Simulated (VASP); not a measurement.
# Electron bands of SnAs

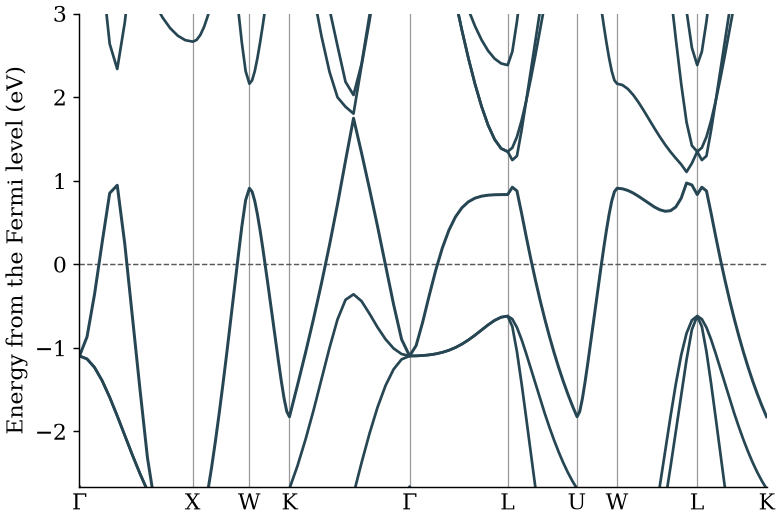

SnAs (space group Fm3̄m, No. 225), with a = 5.717 Å. The bands below were taken from a PBEsol calculation by VASP (7 × 7 × 7 k-points). Zero is the Fermi level.

There is no gap: one band passes through the Fermi level on the path. It runs from −3.32 eV at X to 1.75 eV between Γ and K (about 47 % of the way from Γ). No spin–orbit coupling is included, which for Sn changes the bands noticeably.

Measured cost: 32 s on 2 MPI ranks of Intel Xeon Platinum 8259CL at 2.50GHz (Skylake/Cascade Lake), shared host (VASP, SCF and bands, PBEsol, SnAs, 2 atoms, k-mesh 7×7×7, cutoff 400 eV).
